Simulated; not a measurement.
CuAgO2: single-point calculation (part 1 of 2)

- system: CuAgO2 (P2₁/c, 8 atoms in the cell)
- method: DFT PBE, scalar-relativistic, plane waves, PAW, spin-polarised

The structure derives from an entry of the Crystallography Open Database. Figures and captions count atoms from 1; the log counts them from 0 in places.

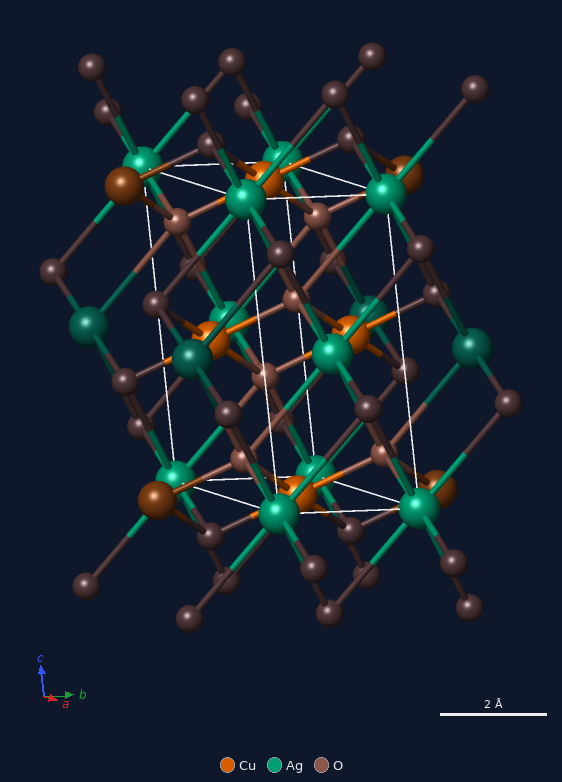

Figure 1. The input geometry (ball-and-stick view of the cell of the calculation, seen slightly off an axis; neighbours outside the cell are drawn fainter). An atom can appear more than once, as a periodic image.

Key numbers

```csv
quantity,value
outcome,converged
space group (tolerance 0.01 Å),P2₁/c (14)
electrons treated,100
free energy,−30693.9713 eV
Fermi energy,11.706 eV
gap on the k-point mesh,none (metallic)
net moment of the cell,0.00 μB
integrated absolute moment,0.00 μB
pressure,3.81 GPa
largest force (length of the vector),0.218 eV/Å
hardware,"2 threads of Arm Neoverse N1, 98 GiB of memory available, shared host"
wall time,4.7 min (CPU time 9.3 min)
peak memory,1.2 GiB
```

The program warns: some starting moments were not kept.

The input
```yaml
crystal:
  lattice:
    - [5.8657, 0.0, 0.0]
    - [0.0, 2.8062, 0.0]
    - [-1.8885855436, 0.0, 5.7760863606]
  atoms:
    - { symbol: Cu, position: [0.5, 0.0, 0.5], spin: 1.0 }
    - { symbol: Cu, position: [0.5, 0.5, 0.0], spin: 1.0 }
    - { symbol: Ag, position: [0.0, 0.0, 0.0] }
    - { symbol: Ag, position: [0.0, 0.5, 0.5] }
    - { symbol: O, position: [0.2969, 0.504, 0.3561] }
    - { symbol: O, position: [0.7031, 0.004, 0.1439] }
    - { symbol: O, position: [0.7031, 0.496, 0.6439] }
    - { symbol: O, position: [0.2969, 0.996, 0.8561] }
magnetization:
  spin_polarized: true
basis:
  ecutwfc: 500
  fft_grid_basis: typed
kpoints:
  mp_grid: { grid: [6, 10, 6] }
hamiltonian:
  xc: pbe
  pseudopotentials: { kind: paw }
scf:
  occupations: { method: gaussian, width: 0.05 }
output:
  forces: true
  stress: true
  eigenvalues: true
  bader: true
  write_density: true
  volumetric_format: npy
  populations: true
  elf: true
```

Command:
```bash
dft run input.yaml --threads 2 --pin off --max-ram 4096MiB --backend cpu --events-out ev --progress --plain --runs-dir out
```

What the program printed
```
Engine: dft, aarch64-unknown-linux-gnu
Pseudopotentials: kind: paw
Pseudopotential: Cu, paw, valence charge 19, recommended cutoff 420 eV (normal), Cu.paw
Pseudopotential: Ag, paw, valence charge 19, recommended cutoff 420 eV (normal), Ag.paw
Pseudopotential: O, paw, valence charge 6, recommended cutoff 420 eV (normal), O.paw
Functional definition: PBE
  parameter kappa = 0.804
  parameter beta = 0.06672455060314922
  exchange = pbe_x(kappa = kappa, mu = beta*pi^2/3)
  correlation = pbe_c(beta = beta)
Crystal: 8 atoms, lattice volume = 95.076 Å³
Basis set: ecut = 500 eV, 2385 PW (Γ), exchange–correlation on 90×48×90 points (8 copies of the dense FFT grid, shifted against one another)
Bands: 62, of which v1, the nominal top of the filled ones, is band 50 counted from 1 (49 counted from 0)
Symmetry: 4 space group operations
Space group: P21/c (ITA 14), of the structure as read, at distance tolerance 4.6e-5 Å
Magnetic group: BNS 14.75 (UNI 82), of the structure as read, at distance tolerance 4.6e-5 Å
k-points: 120 of 360
Non-local potential: Cu, projectors of the file, l = 0: 3, l = 1: 2, l = 2: 3, l = 3: 1
Non-local potential: Ag, projectors of the file, l = 0: 3, l = 1: 2, l = 2: 2, l = 3: 1
Non-local potential: O, projectors of the file, l = 0: 2, l = 1: 2, l = 2: 1
PAW form: soft (Blöchl's): semilocal exchange-correlation on the pseudo side does not see the compensation charge
PAW one-centre angular grid: Cu, 590 points (default); XC on 64 Gauss nodes
PAW one-centre angular grid: Ag, 590 points (default); XC on 64 Gauss nodes
PAW one-centre angular grid: O, 110 points (default); XC on 64 Gauss nodes
Initial density: superposition of atomic densities (chi_scale 0.1, normalization cell, long waves kept (reshape's long-wave potential 0.22 eV rms))
Starting moments: Σ|m| = 2 μB on 2 of 8 sites
Initial wavefunctions: pseudopotential atomic-orbital guess
Functional: x = pbe(κ = 0.804, μ = 0.2195149727645171), c = pbe(β = 0.06672455060314922)
SCF iter   1: F=—  HF=-30695.987740 eV  |F-HF|=—  |Δ(HF+E_count)|=         —  Δρ=1.25e-1 (↑1.25e-1 ↓4.46e-2)  dr2=1.65e1  dr2_m=3.27e0  M=0.017 μB ∫|m|=0.516 μB  β_m=0.30  ethr=3.10e-3  ⟨swp⟩=5.5  Hψ=48549  notcnv=0  defer=62
preconditioner: auto → Resta (q_TF=auto, 2.751 Å⁻¹)  ε∞=7.8  [insulator: Δε(μ)=0.053 eV  Ē_g=12.062 eV  σ=0.050 eV  W_gap=0.55  n_scr=34 (ndim 8)  ℏωp=31.4 eV  f_vac=0.000  D(μ)=0.43/eV (n_scr^D=0)  ε∞_Penn≈7.8]
spin=Collinear: Resta preconditioning applied to the charge; magnetization (m = ρ↑ − ρ↓) channel mixes plain (no charge-response kernel on spin).
SCF iter   2: F=—  HF=-30694.418230 eV  |F-HF|=—  |Δ(HF+E_count)|=    1.57e0  Δρ=5.79e-2 (↑4.45e-2 ↓5.79e-2)  dr2=2.16e0  dr2_m=1.73e0  M=0.059 μB ∫|m|=0.394 μB  β_m=0.30  ethr=3.10e-3  ⟨swp⟩=2.0  Hψ=28191  notcnv=0  defer=1747
preconditioner: auto → Kerker (q_TF=auto, 2.751 Å⁻¹)  [metal: Δε(μ)=0.024 eV  Ē_g=12.144 eV  σ=0.050 eV  W_gap=0.26  n_scr=34 (ndim 8)  ℏωp=31.4 eV  f_vac=0.000  D(μ)=0.79/eV (n_scr^D=4)]
spin=Collinear: Kerker preconditioning applied to the charge; magnetization (m = ρ↑ − ρ↓) channel mixes plain (no charge-response kernel on spin).
SCF iter   3: F=—  HF=-30694.111472 eV  |F-HF|=—  |Δ(HF+E_count)|=   3.07e-1  Δρ=5.26e-2 (↑5.26e-2 ↓2.25e-2)  dr2=2.22e0  dr2_m=9.34e-1  M=0.036 μB ∫|m|=0.352 μB  β_m=0.30  ethr=2.16e-3  ⟨swp⟩=2.0  Hψ=21756  notcnv=0  defer=1687
SCF iter   4: F=—  HF=-30693.949572 eV  |F-HF|=—  |Δ(HF+E_count)|=   1.62e-1  Δρ=2.52e-2 (↑2.52e-2 ↓2.34e-2)  dr2=2.31e-1  dr2_m=4.58e-1  M=0.108 μB ∫|m|=0.291 μB  β_m=0.30  ethr=2.16e-3  ⟨swp⟩=2.0  Hψ=14749  notcnv=0  defer=1685
SCF iter   5: F=—  HF=-30693.992892 eV  |F-HF|=—  |Δ(HF+E_count)|=   4.33e-2  Δρ=2.53e-2 (↑2.53e-2 ↓1.34e-2)  dr2=4.01e-1  dr2_m=2.87e-1  M=0.057 μB ∫|m|=0.241 μB  β_m=0.30  ethr=2.31e-4  ⟨swp⟩=2.3  Hψ=29852  notcnv=0  defer=1585
SCF iter   6: F=—  HF=-30693.948496 eV  |F-HF|=—  |Δ(HF+E_count)|=   4.44e-2  Δρ=1.68e-2 (↑9.92e-3 ↓1.68e-2)  dr2=4.24e-2  dr2_m=1.48e-1  M=0.093 μB ∫|m|=0.204 μB  β_m=0.30  ethr=2.31e-4  ⟨swp⟩=2.1  Hψ=19088  notcnv=0  defer=1585
SCF iter   7: F=—  HF=-30693.966176 eV  |F-HF|=—  |Δ(HF+E_count)|=   1.77e-2  Δρ=1.23e-2 (↑1.23e-2 ↓9.37e-3)  dr2=5.61e-2  dr2_m=9.47e-2  M=0.059 μB ∫|m|=0.172 μB  β_m=0.30  ethr=4.24e-5  ⟨swp⟩=2.1  Hψ=23528  notcnv=0  defer=1524
SCF iter   8: F=—  HF=-30693.962915 eV  |F-HF|=—  |Δ(HF+E_count)|=   3.26e-3  Δρ=1.00e-2 (↑1.00e-2 ↓6.42e-3)  dr2=2.43e-2  dr2_m=5.56e-2  M=0.054 μB ∫|m|=0.147 μB  β_m=0.30  ethr=4.24e-5  ⟨swp⟩=1.8  Hψ=13947  notcnv=0  defer=1524
Mixer restart at iter 8: flushing history
spin-set hold released at iteration 8 (site moments contracting): the magnetisation degrees of freedom join the quasi-Newton model from the next iteration; the mixer history was flushed
SCF iter   9: F=—  HF=-30693.965256 eV  |F-HF|=—  |Δ(HF+E_count)|=   2.34e-3  Δρ=6.30e-3 (↑6.13e-3 ↓6.30e-3)  dr2=3.68e-3  dr2_m=3.31e-2  M=0.051 μB ∫|m|=0.126 μB  β_m=0.63  ethr=2.43e-5  ⟨swp⟩=2.0  Hψ=15652  notcnv=0  defer=1524
SCF iter  10: F=—  HF=-30693.994941 eV  |F-HF|=—  |Δ(HF+E_count)|=   2.97e-2  Δρ=1.04e-2 (↑1.04e-2 ↓6.02e-3)  dr2=1.84e-1  dr2_m=4.38e-3  M=0.023 μB ∫|m|=0.067 μB  β_m=0.35  ethr=3.68e-6  ⟨swp⟩=2.3  Hψ=26867  notcnv=0  defer=1524  recentre
SCF iter  11: F=—  HF=-30693.970426 eV  |F-HF|=—  |Δ(HF+E_count)|=   2.45e-2  Δρ=2.14e-3 (↑1.82e-3 ↓2.14e-3)  dr2=6.79e-4  dr2_m=3.37e-3  M=0.026 μB ∫|m|=0.063 μB  β_m=0.53  ethr=3.68e-6  ⟨swp⟩=2.0  Hψ=30050  notcnv=0  defer=1535
SCF iter  12: F=—  HF=-30693.971097 eV  |F-HF|=—  |Δ(HF+E_count)|=   6.71e-4  Δρ=4.72e-4 (↑1.62e-4 ↓4.72e-4)  dr2=1.66e-4  dr2_m=6.85e-5  M=0.009 μB ∫|m|=0.023 μB  β_m=0.76  ethr=6.79e-7  ⟨swp⟩=2.1  Hψ=23282  notcnv=0  defer=1528
SCF iter  13: F=—  HF=-30693.971290 eV  |F-HF|=—  |Δ(HF+E_count)|=   1.92e-4  Δρ=4.21e-4 (↑2.72e-4 ↓4.21e-4)  dr2=2.93e-4  dr2_m=8.34e-6  M=0.002 μB ∫|m|=0.007 μB  β_m=0.88  ethr=1.66e-7  ⟨swp⟩=2.0  Hψ=23000  notcnv=0  defer=1528
SCF iter  14: F=—  HF=-30693.971258 eV  |F-HF|=—  |Δ(HF+E_count)|=   3.13e-5  Δρ=7.29e-5 (↑6.06e-5 ↓7.29e-5)  dr2=1.29e-5  dr2_m=1.18e-7  M=0.000 μB ∫|m|=0.000 μB  β_m=0.74  ethr=1.66e-7  ⟨swp⟩=2.3  Hψ=19910  notcnv=0  defer=1528
SCF iter  15: F=—  HF=-30693.971260 eV  |F-HF|=—  |Δ(HF+E_count)|=   1.33e-6  Δρ=6.96e-5 (↑6.96e-5 ↓6.40e-5)  dr2=1.72e-5  dr2_m=7.04e-8  M=0.000 μB ∫|m|=0.001 μB  β_m=0.87  ethr=1.29e-8  ⟨swp⟩=2.0  Hψ=25357  notcnv=0  defer=1528
SCF iter  16: F=—  HF=-30693.971260 eV  |F-HF|=—  |Δ(HF+E_count)|=   8.24e-9  Δρ=4.26e-5 (↑3.12e-5 ↓4.26e-5)  dr2=5.45e-6  dr2_m=3.46e-8  M=-0.000 μB ∫|m|=0.000 μB  β_m=0.75  ethr=1.29e-8  ⟨swp⟩=1.0  Hψ=13347  notcnv=0  defer=1528
SCF iter  17: F=—  HF=-30693.971259 eV  |F-HF|=—  |Δ(HF+E_count)|=   6.93e-7  Δρ=9.78e-6 (↑4.33e-6 ↓9.78e-6)  dr2=3.26e-7  dr2_m=2.30e-8  M=-0.000 μB ∫|m|=0.000 μB  β_m=0.83  ethr=5.45e-9  ⟨swp⟩=1.9  Hψ=18450  notcnv=0  defer=1528
SCF iter  18: F=—  HF=-30693.971259 eV  |F-HF|=—  |Δ(HF+E_count)|=   2.11e-8  Δρ=4.26e-6 (↑4.26e-6 ↓2.58e-6)  dr2=2.08e-8  dr2_m=6.47e-9  M=-0.000 μB ∫|m|=0.000 μB  β_m=0.91  ethr=1.00e-10  ⟨swp⟩=8.1  Hψ=64160  notcnv=0
SCF iter  19: F=—  HF=-30693.971259 eV  |F-HF|=—  |Δ(HF+E_count)|=   6.72e-9  Δρ=3.03e-6 (↑2.15e-6 ↓3.03e-6)  dr2=2.66e-8  dr2_m=4.10e-10  M=-0.000 μB ∫|m|=0.000 μB  β_m=0.76  ethr=2.08e-11  ⟨swp⟩=3.0  Hψ=39667  notcnv=0
SCF iter  20: F=—  HF=-30693.971259 eV  |F-HF|=—  |Δ(HF+E_count)|=   3.11e-9  Δρ=4.64e-7 (↑3.85e-7 ↓4.64e-7)  dr2=1.46e-10  dr2_m=1.15e-10  M=-0.000 μB ∫|m|=0.000 μB  β_m=0.88  ethr=2.08e-11  ⟨swp⟩=3.0  Hψ=30655  notcnv=0
SCF iter  21: F=-30693.971259 eV  HF=-30693.971259 eV  |F-HF|=1.82e-11  |Δ(HF+E_count)|=  8.73e-11  Δρ=1.31e-7 (↑1.31e-7 ↓1.08e-7)  dr2=2.85e-11  dr2_m=3.03e-12  M=-0.000 μB ∫|m|=0.000 μB  ethr=1.00e-12  ⟨swp⟩=2.0  Hψ=27831  notcnv=0
SCF 1 converged in 21 iterations: F = -30693.971259 eV  dr2 = 2.85e-11
  greatest PAW one-centre occupation: 1.000 electrons in one spin orbital (limit 2), on the Ag atom at site 3 (counted from 0), in its partial waves of l = 0
```

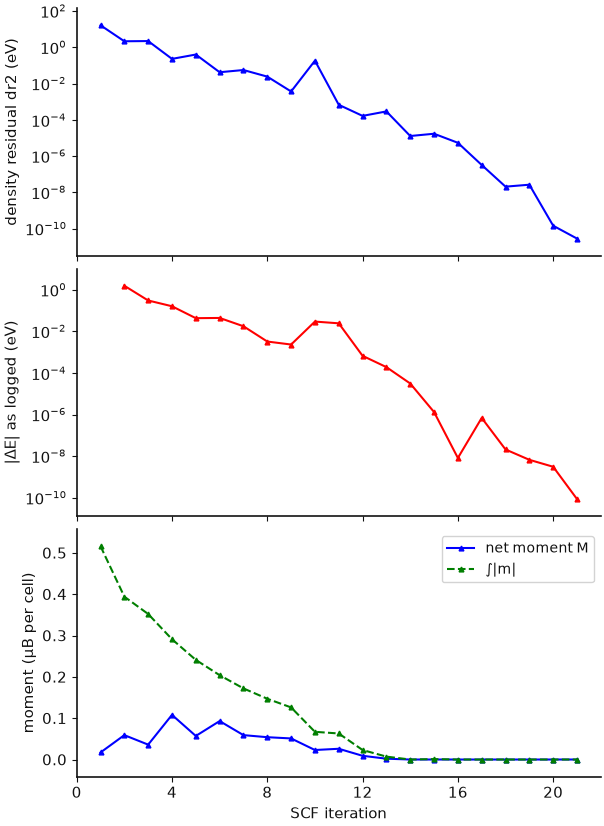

Figure 2. Convergence of the self-consistent field: density residual dr2, size of the energy change and magnetic moment against the SCF iteration. The residual comes down, with one marked jump up, by a factor of about 50, at step 10. The net moment starts and ends at 0.0 μB per cell, and ∫|m| falls to zero.
